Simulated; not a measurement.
# BaI₂·2H₂O: the ¹⁷O central transition at 9.4 and 14.1 T

BaI₂·2H₂O in the monoclinic space group C2/c. The field gradients at the nuclei come from a PBEsol calculation by the program. ¹⁷O has spin 5/2. Drawn is its central transition under fast spinning, to second order in the quadrupolar coupling, with 4.4 ppm of broadening; dotted lines mark the isotropic shift.

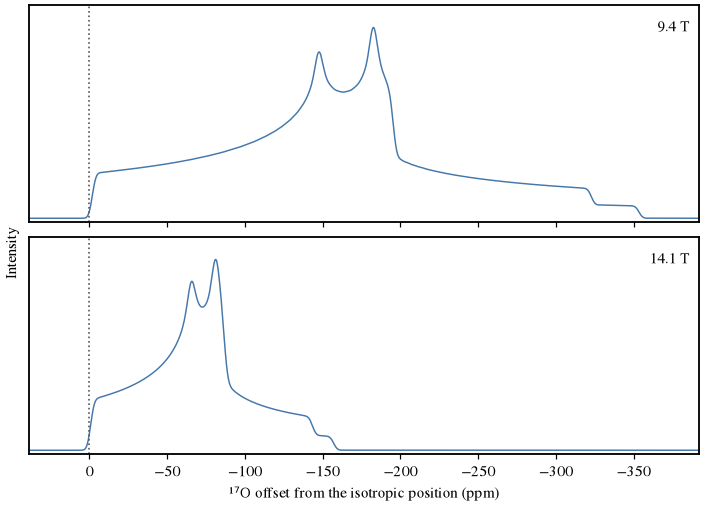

| site | neighbours | atoms in the computed cell | C_Q (MHz) | η |
| --- | --- | --- | --- | --- |
| O | the oxygen of a water molecule | 4 | 7.92 | 0.80 |

The steps and horns of the line aren't separate sites; they belong to crystallites turned differently against the field. The second-order effect pulls the line to the right of its isotropic position, the centre of gravity of O by 155.0 ppm at 9.4 T and by 68.9 ppm at 14.1 T. In ppm it falls with the square of the field, so the width shrinks by the same factor, 2.2.

The run (SCF and fields at the nuclei, PBEsol, BaH4I2O2, 18 atoms, k-mesh 3×3×3, cutoff 420 eV) took 2.3 s on 8 threads of Arm Neoverse V2, shared host.
